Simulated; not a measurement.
# CdGa2Se4 (I-4): the LDA gap against the k mesh of the density

Wanted: the cheapest k mesh of the density that holds the LDA gap of CdGa2Se4 (I-4).

Program: an electronic-structure code. Level of theory: DFT, LDA, plane waves, PAW; PAW set soft_1. Results are calculated unless marked as measured.

### 1. Starting point

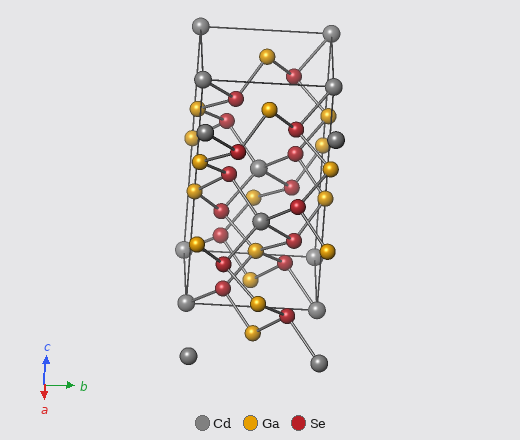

The starting structure, seen slightly off an axis (cadmium grey, gallium orange, selenium red). 2×1×1 cells are drawn. This picture shows the conventional cell, with its axes. Bonds to atoms that aren't drawn are left out. Some periodic images of atoms are drawn too.

Geometry: measured cell, ions relaxed with LDA. The runs that relaxed it are not among those shown.

### 2. k mesh of the density: 2×2×2

Contents of input.yaml:

```yaml
crystal:
  lattice:
    - [-2.8715, 2.8715, 5.365]
    - [2.8715, -2.8715, 5.365]
    - [2.8715, 2.8715, -5.365]
  atoms:
    - { symbol: Cd, position: [0.0, 0.0, 0.0] }
    - { symbol: Ga, position: [0.75, 0.25, 0.5] }
    - { symbol: Ga, position: [0.5, 0.5, 0.0] }
    - { symbol: Se, position: [0.3968223947, 0.4127217185, 0.5321185267] }
    - { symbol: Se, position: [0.5872782815, 0.1193968083, -0.0158993237] }
    - { symbol: Se, position: [0.8806031917, 0.864703868, 0.4678814733] }
    - { symbol: Se, position: [0.135296132, 0.6031776053, 1.0158993237] }
kpoints:
  mp_grid: { grid: [2, 2, 2] }
  band_path:
    path:
      - [0.0, 0.0, 0.0]
      - [0.0, 0.0, 0.5]
      - [0.25, 0.25, 0.25]
      - [0.0, 0.5, 0.0]
      - [0.5, 0.5, -0.5]
      - [0.32161734, 0.67838266, -0.32161734]
      - [-0.32161734, 0.32161734, 0.32161734]
      - [-0.14323468, 0.14323468, 0.5]
    npoints: 1
hamiltonian:
  xc: lda
  pseudopotentials: { kind: paw, paw: { folder: soft_1 }, xc_functional: pbe }
scf:
  occupations: { method: fixed }
  n_extra_bands: 6
output:
  eigenvalues: true
  forces: true
  stress: true
```

On the command line:

```
dft run input.yaml --threads 2 --pin off --max-ram 92160MiB --backend cuda --events-out ev --progress --plain --runs-dir out --devices 1 --max-vram 13GiB
```

Numbers of over 12 decimals in the logs are rounded to 6 here.

What it wrote:

```text
scf.n_extra_bands = 6 over 55 filled bands (N_el = 110.0): the run solves 61 bands
GPUs: using 1 of 1 available (devices: 1).
Engine: dft, x86_64-unknown-linux-gnu
Pseudopotentials: kind: paw
Pseudopotential: Cd, paw, valence charge 20, recommended cutoff 420 eV (normal), soft_1/Cd.paw
Pseudopotential: Ga, paw, valence charge 13, recommended cutoff 420 eV (normal), soft_1/Ga.paw
Pseudopotential: Se, paw, valence charge 16, recommended cutoff 420 eV (normal), soft_1/Se.paw
Functional definition: SPW92
  exchange = slater_x
  correlation = pw_c
device memory: the entry about to start is reckoned to put 3.7 GiB on a device that reports 34.4 GiB free (of which the cap on the GPU budget leaves the run 13.0 GiB)
GPU FFT provider: cuFFT
GPU libraries: cuBLAS 13.8.2, cuFFT 12.4.0, cuSOLVER 12.3.4
Crystal: 7 atoms, lattice volume = 176.949 Å³
Basis set: ecut = 420 eV, 3457 PW (Γ)
Bands: 61, of which v1, the nominal top of the filled ones, is band 55 counted from 1 (54 counted from 0)
Symmetry: 4 space group operations
Space group: I-4 (ITA 82), of the structure as read, at distance tolerance 5.6e-5 Å
k-points: 4 of 8
Non-local potential: Cd, projectors of the file, l = 0: 3, l = 1: 2, l = 2: 2, l = 3: 1
Non-local potential: Ga, projectors of the file, l = 0: 2, l = 1: 2, l = 2: 3, l = 3: 1
Non-local potential: Se, projectors of the file, l = 0: 2, l = 1: 2, l = 2: 3, l = 3: 1
PAW form: soft (Blöchl's): semilocal exchange-correlation on the pseudo side does not see the compensation charge
PAW frozen core: Cd, regenerated for the run's functional, and the local potential with it (the file was generated under x = pbe(κ = 0.804, μ = 0.219515), c = pbe(β = 0.066725))
PAW frozen core: Ga, regenerated for the run's functional, and the local potential with it (the file was generated under x = pbe(κ = 0.804, μ = 0.219515), c = pbe(β = 0.066725))
PAW frozen core: Se, regenerated for the run's functional, and the local potential with it (the file was generated under x = pbe(κ = 0.804, μ = 0.219515), c = pbe(β = 0.066725))
PAW one-centre angular grid: Cd, 590 points (default); XC on 64 Gauss nodes
PAW one-centre angular grid: Ga, 590 points (default); XC on 64 Gauss nodes
PAW one-centre angular grid: Se, 590 points (default); XC on 64 Gauss nodes
Initial density: superposition of atomic densities (chi_scale 0.1, normalization cell, long waves kept (reshape's long-wave potential 0.03 eV rms))
Initial wavefunctions: pseudopotential atomic-orbital guess
GPU buffer pool allocated for 91125 grid points (all kernels)
GPU transforms: local potential and band sums: pruned to the plane-wave sphere, on 45×45×45
Functional: x = slater, c = lda
SCF iter   1: F=—  HF=-37070.720358 eV  |F-HF|=—  |Δ(HF+E_count)|=         —  Δρ=5.39e-2  dr2=5.18e0  ethr=3.10e-3  ⟨swp⟩=5.0  Hψ=751  notcnv=0  defer=14
preconditioner: auto → Resta (q_TF=auto, 2.520 Å⁻¹)  ε∞=3.7  [insulator: Δε(μ)=1.062 eV  Ē_g=13.317 eV  n_scr=60 (ndim 8)  ℏωp=22.0 eV  f_vac=0.048  ε∞_Penn≈3.7]
SCF iter   2: F=—  HF=-37069.121249 eV  |F-HF|=—  |Δ(HF+E_count)|=    1.60e0  Δρ=2.17e-2  dr2=6.80e-1  ethr=3.10e-3  ⟨swp⟩=2.8  Hψ=531  notcnv=0  defer=14
SCF iter   3: F=—  HF=-37068.830822 eV  |F-HF|=—  |Δ(HF+E_count)|=   2.90e-1  Δρ=8.53e-3  dr2=1.06e-1  ethr=6.18e-4  ⟨swp⟩=2.5  Hψ=373  notcnv=0  defer=14
SCF iter   4: F=—  HF=-37068.796223 eV  |F-HF|=—  |Δ(HF+E_count)|=   3.46e-2  Δρ=2.25e-3  dr2=9.00e-3  ethr=9.67e-5  ⟨swp⟩=2.5  Hψ=416  notcnv=0  defer=16
SCF iter   5: F=—  HF=-37068.794676 eV  |F-HF|=—  |Δ(HF+E_count)|=   1.55e-3  Δρ=9.03e-4  dr2=1.89e-3  ethr=8.18e-6  ⟨swp⟩=2.2  Hψ=384  notcnv=0  defer=16
SCF iter   6: F=—  HF=-37068.794992 eV  |F-HF|=—  |Δ(HF+E_count)|=   3.16e-4  Δρ=2.57e-4  dr2=1.69e-4  ethr=1.72e-6  ⟨swp⟩=2.0  Hψ=392  notcnv=0  defer=16
SCF iter   7: F=—  HF=-37068.794659 eV  |F-HF|=—  |Δ(HF+E_count)|=   3.33e-4  Δρ=6.36e-5  dr2=8.67e-6  ethr=1.53e-7  ⟨swp⟩=2.8  Hψ=463  notcnv=0  defer=9
SCF iter   8: F=—  HF=-37068.795390 eV  |F-HF|=—  |Δ(HF+E_count)|=   7.31e-4  Δρ=2.44e-5  dr2=9.62e-7  ethr=7.88e-9  ⟨swp⟩=2.0  Hψ=440  notcnv=0  defer=8
SCF iter   9: F=-37068.795389 eV  HF=-37068.795389 eV  |F-HF|=1.30e-9  |Δ(HF+E_count)|=   8.48e-7  Δρ=6.44e-6  dr2=7.77e-8  ethr=9.09e-11  ⟨swp⟩=10.0  Hψ=1488  notcnv=0
SCF 1 converged in 9 iterations: F = -37068.795389 eV  dr2 = 7.77e-8
[...]
device memory: the entry about to start is reckoned to put 2.6 GiB on a device that reports 34.3 GiB free (of which the cap on the GPU budget leaves the run 13.0 GiB)
NSCF: frozen V_eff on 8 k-points
SCF converged after 9 iterations
Free energy (F): -37068.795389 eV
Harris-Foulkes:  -37068.795389 eV  (|F-HF|=1.30e-9)
Internal energy: -37068.795389 eV  (E = F + TS)
E sigma→0 (E₀):  -37068.795389 eV
Fermi energy:    6.459913 eV
--- Per-component energies (eV) ---
  E_band       = -2270.066950
  E_kinetic    = 1110.172082
  E_local      = -18088.599021  (includes V_loc(G=0)·N_el)
  E_nonlocal   = -1455.411637
  E_hartree    = 9497.320030
  E_xc         = -620.037183
  E_vxc        = -670.248794  (∫ρ·V_xc dr)
  E_paw        = -15980.066390  (= ΣΔE_a)
  E_vpaw       = -2160.599469  (= ΣTr[D̂ρ^β])
  E_aug_tail   = -0.001663  (compensation charges beyond the density's cutoff)
  E_ewald      = -11545.264579
  E_core_change = 13.092972  (= ΣΔE_core)
  E_smearing   = -0.000000  (= −TS)
  E_closure    = -0.000000  (closes the sum)
  Σ components = -37068.795389   (vs F -37068.795389, Δ=0.00e0)
--- Forces (eV/Å), atoms counted from 1 ---
  atom   1  Cd     0.00000000    -0.00000000     0.00000000
  atom   2  Ga     0.00000000    -0.00000000     0.00000000
  atom   3  Ga     0.00000000    -0.00000000     0.00000000
  atom   4  Se    -0.03251667     0.03964448     0.00267196
  atom   5  Se     0.03964448     0.03251667    -0.00267196
  atom   6  Se     0.03251667    -0.03964448     0.00267196
  atom   7  Se    -0.03964448    -0.03251667    -0.00267196
  max |Σ_I F_I| component: 2.08e-17 eV/Å
--- Stress (GPa, compression-positive) ---
       -1.386774       0.000000      -0.000000
       -0.000000      -1.386774       0.000000
       -0.000000       0.000000      -1.394006
  P = ⅓ Tr σ = -1.3892 GPa (-13.892 kbar)
--- Band table (eV) ---
  k-point 0: bands = [... 51 lower, 4.6655, 6.3242, 6.4599, 6.4599, 7.7344, 9.3272, 9.3865, 11.3282, ... 2 higher]
  k-point 1: bands = [... 51 lower, 5.5585, 5.7517, 6.0150, 6.0954, 8.4534, 8.8095, 10.1249, 11.0540, ... 2 higher]
  k-point 2: bands = [... 51 lower, 4.9961, 5.3952, 5.4974, 6.0856, 9.6788, 9.9589, 10.4829, 10.9493, ... 2 higher]
  k-point 3: bands = [... 51 lower, 5.1258, 5.1258, 5.6069, 5.6069, 8.9224, 9.0769, 9.3523, 9.3523, ... 2 higher]
```

Run time: 5.2 s. Hardware: 1 × NVIDIA H100 80GB HBM3 (shared by 6 runs) with 2 threads of AMD EPYC 7R13 (Zen 3), shared host; peak memory 0.95 GiB; 4.9 s of CPU time.

In the SCF lines HF is the Harris–Foulkes energy and dr2 the Hartree energy of the density residual, in eV; the loop may stop once dr2 is under the threshold and the program's other checks hold. Hψ counts applications of the Hamiltonian.

This step gave:

```yaml
pressure: -1.389 GPa
gap: 1.274 eV
valence_top_at: Γ
conduction_bottom_at: Γ
least_direct_gap: 1.274 eV
```

The gap is direct, at Γ.

### 3. k mesh of the density: 4×4×4

input.yaml: that of step 2 with these lines changed.

```diff
@@ -14,3 +14,3 @@
 kpoints:
-  mp_grid: { grid: [2, 2, 2] }
+  mp_grid: { grid: [4, 4, 4] }
   band_path:
```

What it wrote:

```text
[...]
GPUs: using 1 of 1 available (devices: 1).
[...]
GPU FFT provider: cuFFT
GPU libraries: cuBLAS 13.8.2, cuFFT 12.4.0, cuSOLVER 12.3.4
Crystal: 7 atoms, lattice volume = 176.949 Å³
Basis set: ecut = 420 eV, 3457 PW (Γ)
Bands: 61, of which v1, the nominal top of the filled ones, is band 55 counted from 1 (54 counted from 0)
[... 1 set-up line as in the run before ...]
[...]
k-point 0: bands = [... 51 lower, 4.6537, 6.3067, 6.4454, 6.4454, 7.7320, 9.3194, 9.3864, 11.3161, ... 2 higher]
  k-point 1: bands = [... 51 lower, 5.0844, 5.3872, 5.7909, 6.2771, 9.2225, 9.4475, 10.1825, 10.8960, ... 2 higher]
  k-point 2: bands = [... 51 lower, 5.5444, 5.7386, 5.9996, 6.0807, 8.4506, 8.8015, 10.1226, 11.0480, ... 2 higher]
  k-point 13: bands = [... 51 lower, 5.1140, 5.1140, 5.5936, 5.5936, 8.9140, 9.0677, 9.3496, 9.3496, ... 2 higher]
[key lines of the parts left out:]
SCF converged after 9 iterations
Free energy (F): -37068.978878 eV
Fermi energy:    6.445409 eV
P = ⅓ Tr σ = -1.5040 GPa (-15.040 kbar)
```

Run time: 9.3 s. Hardware: 1 × NVIDIA H100 80GB HBM3 (shared by 6 runs) with 2 threads; peak memory 0.97 GiB.

This step gave:

| Item | Value |
| --- | --- |
| pressure | -1.504 GPa |
| gap | 1.287 eV |
| valence top at | Γ |
| conduction bottom at | Γ |
| least direct gap | 1.287 eV |

The gap is 1.287 eV, +0.012 eV from the run before at this level.

### 4. k mesh of the density: 6×6×6 (the default)

input.yaml, the sections that differ from step 3:

```yaml
kpoints:
  mp_grid: { grid: [6, 6, 6] }
  band_path:
    path:
      - [[0.0, 0.0, 0.0], [0.0, 0.0, 0.5], [0.25, 0.25, 0.25], [0.0, 0.5, 0.0], [0.0, 0.0, 0.0], [0.5, 0.5, -0.5], [0.32161734, 0.67838266, -0.32161734]]
      - [[-0.32161734, 0.32161734, 0.32161734], [0.0, 0.0, 0.0]]
      - [[0.0, 0.0, 0.5], [-0.14323468, 0.14323468, 0.5]]
      - [[0.5, 0.5, -0.14323468], [0.5, 0.5, -0.5]]
    npoints: 10
scf:
  occupations: { method: fermi_dirac, width: 0.02 }
  n_extra_bands: 6
output:
  eigenvalues: true
  forces: true
  stress: true
  write_density: true
  write_potential: true
  elf: true
  volumetric_format: npy
# crystal, hamiltonian: as in step 3
```

What it wrote:

```text
[...]
GPUs: using 1 of 1 available (devices: 1).
[...]
GPU FFT provider: cuFFT
GPU libraries: cuBLAS 13.8.2, cuFFT 12.4.0, cuSOLVER 12.3.4
Crystal: 7 atoms, lattice volume = 176.949 Å³
Basis set: ecut = 420 eV, 3457 PW (Γ)
Bands: 61, of which v1, the nominal top of the filled ones, is band 55 counted from 1 (54 counted from 0)
[... 1 set-up line as in the run before ...]
[...]
k-point 0: bands = [... 51 lower, 4.6532, 6.3060, 6.4449, 6.4449, 7.7319, 9.3191, 9.3864, 11.3156, ... 2 higher]
  k-point 1: bands = [... 51 lower, 4.9554, 5.3768, 6.0580, 6.3691, 8.7676, 9.3999, 10.2673, 10.6482, ... 2 higher]
  k-point 2: bands = [... 51 lower, 5.2007, 5.3629, 5.8658, 6.1768, 9.2234, 9.4224, 9.8396, 10.9911, ... 2 higher]
  k-point 35: bands = [... 51 lower, 5.1136, 5.1136, 5.5931, 5.5931, 8.9137, 9.0673, 9.3495, 9.3495, ... 2 higher]
[key lines of the parts left out:]
SCF converged after 9 iterations
Free energy (F): -37068.982175 eV
Fermi energy:    7.095928 eV
P = ⅓ Tr σ = -1.5031 GPa (-15.031 kbar)
```

The job ended after 13 s (1 × NVIDIA H100 80GB HBM3 (shared by 6 runs) with 2 threads; peak memory 1.1 GiB; 14 s of CPU time).

This step gave:

* pressure: -1.503 GPa
* gap: 1.287 eV
* valence top at: Γ
* conduction bottom at: Γ
* least direct gap: 1.287 eV

The gap is 1.287 eV, as in the run before at this level.

### 5. k mesh of the density: 8×8×8

input.yaml, the sections that differ from step 4:

```yaml
kpoints:
  mp_grid: { grid: [8, 8, 8] }
  band_path:
    path:
      - [0.0, 0.0, 0.0]
      - [0.0, 0.0, 0.5]
      - [0.25, 0.25, 0.25]
      - [0.0, 0.5, 0.0]
      - [0.5, 0.5, -0.5]
      - [0.32161734, 0.67838266, -0.32161734]
      - [-0.32161734, 0.32161734, 0.32161734]
      - [-0.14323468, 0.14323468, 0.5]
    npoints: 1
scf:
  occupations: { method: fixed }
  n_extra_bands: 6
output:
  eigenvalues: true
  forces: true
  stress: true
# crystal, hamiltonian: as in step 4
```

What it wrote:

```text
[...]
GPUs: using 1 of 1 available (devices: 1).
[...]
GPU FFT provider: cuFFT
GPU libraries: cuBLAS 13.8.2, cuFFT 12.4.0, cuSOLVER 12.3.4
Crystal: 7 atoms, lattice volume = 176.949 Å³
Basis set: ecut = 420 eV, 3457 PW (Γ)
Bands: 61, of which v1, the nominal top of the filled ones, is band 55 counted from 1 (54 counted from 0)
[... 1 set-up line as in the run before ...]
[...]
k-point 0: bands = [... 51 lower, 4.6532, 6.3060, 6.4448, 6.4448, 7.7319, 9.3191, 9.3864, 11.3156, ... 2 higher]
  k-point 1: bands = [... 51 lower, 4.8696, 5.6608, 6.1759, 6.4028, 8.4664, 9.3815, 9.9171, 10.8391, ... 2 higher]
  k-point 2: bands = [... 51 lower, 5.0838, 5.3867, 5.7904, 6.2765, 9.2223, 9.4473, 10.1822, 10.8958, ... 2 higher]
  k-point 77: bands = [... 51 lower, 5.1135, 5.1135, 5.5931, 5.5931, 8.9137, 9.0673, 9.3494, 9.3494, ... 2 higher]
[key lines of the parts left out:]
SCF converged after 9 iterations
Free energy (F): -37068.982360 eV
Fermi energy:    6.444815 eV
P = ⅓ Tr σ = -1.5027 GPa (-15.027 kbar)
```

Run time: 11 s. Hardware: 1 × NVIDIA H100 80GB HBM3 (shared by 6 runs) with 2 threads; peak memory 0.99 GiB.

Numbers from this step:

- pressure: -1.503 GPa
- gap: 1.287 eV
- valence top at: Γ
- conduction bottom at: Γ
- least direct gap: 1.287 eV

The gap is 1.287 eV, as in the run before at this level.

### 6. The series

Differences are against the last row; a negative gap means that bands overlap, and a run with a band path holds that path's time. Times are wall times on 1 × NVIDIA H100 80GB HBM3 (shared by 6 runs) with 2 threads of AMD EPYC 7R13 (Zen 3), shared host, good to a factor of about two.

```csv
k mesh of the density,gap (eV),direct gap (eV),gap error (eV),energy error (meV/atom),irreducible k,time
2×2×2,1.274,1.274,−0.013,+26.7,4,5.2 s
4×4×4,1.287,1.287,−0.001,+0.5,14,9.3 s
6×6×6,1.287,1.287,+0.000,+0.0,36,13 s
8×8×8,1.287,1.287,+0.000,+0.0,78,11 s
```

### 7. Summary of results

| Quantity | Value |
| --- | --- |
| 2×2×2 | 1.274 eV |
| 4×4×4 | 1.287 eV |
| 6×6×6 | 1.287 eV |
| 8×8×8 | 1.287 eV |

What this shows: The gap holds to 0.02 eV from 2×2×2 on, the cheapest setting tried. At 2×2×2 the gap is off by −0.013 eV and the energy by +27 meV/atom. The gap is read over the mesh and added points near the edges, so meshes differ mainly through the density and, for a hybrid, the exchange operator.

[Paths, hosts, dates, memory and timing lines, banners, echoed tables and standing remarks are left out of the program output.]

[Logs are printed without paths, hosts, clocks, repeated set-up lines and the standing remarks that a program may print on its own settings, such as how far it seeks lower states.]

[Runs of the session that timed out or met a known fault of the program may be left out.]

[Cells called generated may have been cut or substituted from an entry of the Crystallography Open Database or the Materials Project.]

[Hosts, paths, dates, database ids (printed as entryN), source tags and the programs' standing remarks are cut or masked in the printed files.]
